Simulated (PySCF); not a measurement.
# One shape, several levels: C2H4 (ethylene)

Wanted: a comparison of 4 runs (HF/STO-3G, HF/3-21G, B3LYP/6-31G*, SCS-MP2/def2-TZVP) of C2H4 (ethylene). 

The results are computed with PySCF 2.14.0.

1 further run of the same task is left out (set aside as unsound or not needed).

**What is known from experiment.**

Ethylene is a planar molecule of D₂h symmetry, its two CH₂ groups joined by a σ and a π bond, and the spin–spin couplings map this framework. They were measured by ¹³C NMR on gaseous, doubly enriched ¹³C₂H₄ at room temperature and extrapolated to zero density. The one-bond couplings are ¹J(C,C) = 67.92 ± 0.02 Hz and ¹J(C,H) = 156.03 ± 0.02 Hz, and ²J(C,H) is −2.55 Hz [1]. Between protons the coupling is 2.53 Hz within a CH₂ group, 11.81 Hz cis and 19.18 Hz trans across the double bond, each ± 0.02 Hz [1]. The absolute shieldings of the isolated molecule, referenced to external liquid TMS, are 64.367 ± 0.003 ppm for ¹³C and 25.462 ± 0.002 ppm for ¹H [1].

The molecular symmetry divides the vibrations into infrared-active and infrared-inactive sets. Gas-phase fundamentals quoted from earlier work include the active modes ν₇ (CH₂ wag) at 949.3, ν₁₂ (CH₂ scissoring) at 1443.5, ν₁₁ (CH stretch) at 2988.7 and ν₉ (CH stretch) at 3105.5 cm⁻¹, and the inactive ν₈ at 943 and ν₃ (scissoring) at 1342 cm⁻¹ [4]. Anharmonicity is decisive for the CH stretches, whose harmonic wavenumbers lie higher by roughly 150 cm⁻¹.

Condensed surroundings move these bands unevenly. For ethylene held in a type I clathrate hydrate at 6 K, tentative assignments put ν₇ at 949.54, a component of ν₁₂ at 1434.79, ν₁₁ at 2974.33 and ν₉ at 3090.16 cm⁻¹ [4]. The wag is thus almost unmoved, while the CH stretches fall by 14–15 cm⁻¹. Bands tentatively given to ν₈ (937.25), ν₄ (1023.79), ν₆ (1222.66) and ν₃ (1338.13 cm⁻¹) also appear there [4], presumably because the water cage lowers the symmetry. Ethylene formed by adding hydrogen atoms to C₂H₂ ice at 10 K shows ν₇ at 956 and ν₁₂ at 1437 cm⁻¹ in reflection–absorption spectra [3]; the wag is here about 7 cm⁻¹ above its gas value.

Ethylene gas flowing in argon over activated carbon gave bands at 950, 1420, 2970 and 3129 cm⁻¹ [5]. The first agrees with ν₇. The others lie 19–24 cm⁻¹ from the nearest infrared-active gas-phase fundamentals listed here, possibly because they mark maxima of rotational envelopes, and are doubtful as band origins.

The π electrons give rise to the first strong absorption in the vacuum ultraviolet. At 1 mbar, ethylene gas shows a doublet with peaks at 172.8 and 174.1 nm [6], or 7.1–7.2 eV. The peaks stand on a continuum, and added argon shifts them to the red [6]. They fall where the π→3s Rydberg transition is known to begin, overlapping the broad π→π* band, so neither is a vertical π→π* energy.

Although it has no dipole moment, the neutral molecule binds a positron: resonant annihilation in low-pressure gas gives a binding energy of 20 ± 10 meV, the wide error bar reflecting additional uncertainties in the measurement [2].

Sources

[1] "Gas-Phase Studies of NMR Shielding and Indirect Spin–Spin Coupling in 13C-Enriched Ethane and Ethylene" (2024, doi:10.3390/molecules29184460)
[2] "Effect of chlorination on positron binding to hydrocarbons: experiment and theory" (2021, arXiv:2104.05338)
[3] "Formation of complex molecules in translucent clouds: Acetaldehyde, vinyl alcohol, ketene, and ethanol via nonenergetic processing of C2H2 ice" (2020, arXiv:2002.06971)
[4] "Infrared spectroscopy of clathrate hydrates for planetary science: the ethylene case" (2021, arXiv:2104.07107)
[5] "Ethylene Elimination Using Activated Carbons Obtained from Baru (Dipteryx alata vog.) Waste and Impregnated with Copper Oxide" (2024, doi:10.3390/molecules29122717)
[6] "Absorption spectroscopy of xenon and ethylene-noble gas mixtures at high pressure: Towards Bose-Einstein condensation of vacuum ultraviolet photons" (2016, arXiv:1608.00502)

The runs below aren't set against these values.

### Step 1. Starting point

C2H4 has 6 atoms, charge 0, and is taken as a singlet. SMILES: `C=C`. The C2–H5 distance was set to 1.410 Å, away from the relaxed value.

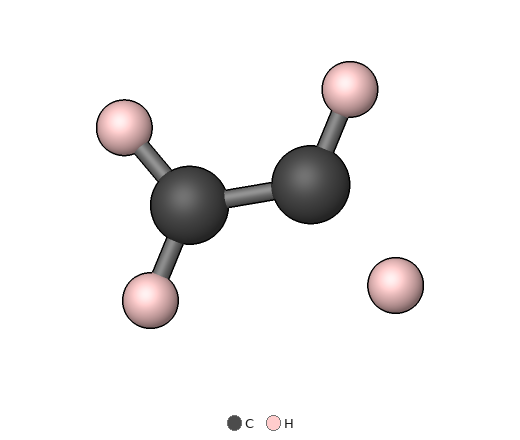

The structure, seen from a chosen angle (carbon dark grey, hydrogen pink).

### Step 2. A single-point energy at HF/STO-3G (run 1)

Contents of input.py:

```python
from pyscf import gto, scf

molecule = gto.Mole()
molecule.atom = '''
C     -0.051569    -0.871761     0.082677
C      0.123361     0.408119     0.368307
H      0.067851    -1.644561     0.834437
H     -0.321569    -1.200921    -0.915003
H     -0.032090     1.412740    -0.608910
H      0.393381     0.737269     1.365977
'''
molecule.max_memory = 1860
molecule.spin = 0
molecule.basis = 'sto-3g'
molecule.verbose = 3
molecule.build()

mf = scf.RHF(molecule)
mf.conv_tol = 1e-10
mf.kernel()
if not mf.converged:
    mf = mf.newton().run(mf.mo_coeff, mf.mo_occ)

e_final = mf.e_tot
print('E = %.10f Eh' % e_final)
```

Run with:

```
OMP_NUM_THREADS=1 python input.py
```

The program printed:

```text
converged SCF energy = -77.014717836789
E = -77.0147178368 Eh
```

It took 0.71 s on 1 thread of Arm Neoverse V1, shared host; peak memory 0.1 GiB.

### Step 3. A single-point energy at HF/3-21G (run 2)

Contents of calc.py:

```python
from pyscf import gto, scf

molecule = gto.M(
    atom='''
C   -0.051569  -0.871761   0.082677
C    0.123361   0.408119   0.368307
H    0.067851  -1.644561   0.834437
H   -0.321569  -1.200921  -0.915003
H   -0.032090   1.412740  -0.608910
H    0.393381   0.737269   1.365977
''',
    basis='3-21g',
    max_memory=1860,
    spin=0,
    verbose=3,
)

myscf = scf.RHF(molecule)
myscf.conv_tol = 1e-10
myscf.kernel()
if not myscf.converged:
    myscf = myscf.newton().run(myscf.mo_coeff, myscf.mo_occ)

e_final = myscf.e_tot
print('E(%s) = %.9f' % ('HF', e_final))
```

Run with:

```
OMP_NUM_THREADS=1 python calc.py
```

The program printed:

```text
converged SCF energy = -77.5560277481472
E(HF) = -77.556027748
```

Run time: 0.71 s. Hardware: 1 thread of Arm Neoverse V1, shared host; peak memory 0.1 GiB.

Run 3 isn't shown in full; the table further down has it.

### Step 4. A single-point energy at SCS-MP2/def2-TZVP (run 4)

Contents of run.py:

```python
from pyscf import gto, mp

mol = gto.Mole()
mol.atom = '''
C     -0.097451    -1.647390     0.156237
C      0.233119     0.771233     0.695999
H      0.128220    -3.107770     1.576857
H     -0.607677    -2.269412    -1.729105
H     -0.060641     2.669692    -1.150673
H      0.743382     1.393236     2.581322
'''
mol.charge = 0
mol.unit = 'bohr'
mol.max_memory = 1860
mol.verbose = 3
mol.basis = 'def2-tzvp'
mol.build()

hf = mol.RHF()
hf.conv_tol = 1e-10
hf.kernel()
if not hf.converged:
    hf = hf.newton().run(hf.mo_coeff, hf.mo_occ)

pt = mp.MP2(hf, frozen=2).run()
etot = hf.e_tot + 1.2 * pt.e_corr_os + pt.e_corr_ss / 3
print(f'total energy: {etot:.8f} hartree')
```

Run with:

```
OMP_NUM_THREADS=1 python run.py
```

The program printed:

```text
converged SCF energy = -78.0204486812372
E(RMP2) = -78.3485551614302  E_corr = -0.328106480193038
E(SCS-RMP2) = -78.3532920380377  E_corr = -0.332843356800588
total energy: -78.35329204 hartree
```

It took 1.7 s on 1 thread of Arm Neoverse V1, shared host; peak memory 0.18 GiB.

### Step 5. The series

```csv
run,level,integration grid,frozen core orbitals,energy (Eh),dipole moment (D) of the reference,HOMO energy (eV),LUMO energy (eV),wall time
1,HF/STO-3G,–,–,-77.014718,0.07,-8.89,8.89,0.71 s
2,HF/3-21G,–,–,-77.556028,0.26,-10.41,4.98,0.71 s
3,B3LYP/6-31G* (spherical functions),5,–,-78.547649,0.29,-7.38,0.52,4.2 s
4,SCS-MP2/def2-TZVP,–,2,-78.353292,0.29,-10.46,3.89,1.7 s
```

### Step 6. What came out

| quantity | value |
| --- | --- |
| run 4: total energy | -78.35329 Eh |
| run 4: dipole moment (Hartree–Fock density) | 0.29 D |
| run 4: HOMO energy (Hartree–Fock orbitals) | -10.46 eV |
| run 4: LUMO energy (Hartree–Fock orbitals) | 3.89 eV |
| run 4: HOMO–LUMO gap (Hartree–Fock orbitals) | 14.35 eV |
| run 4: correlation energy (2 core orbitals frozen) | -332.8 mEh |

Over runs 1, 2, 3 the dipole moment (its size) runs from 0.07 D (HF/STO-3G) to 0.29 D (B3LYP/6-31G*). The two ends differ in method and basis. Over runs 1, 2, 3 the HOMO–LUMO gap runs from 7.90 eV (B3LYP/6-31G*) to 17.78 eV (HF/STO-3G). In run 1 the basis is minimal, so the values are rough. All runs together took 7.4 s, the longest 4.2 s.
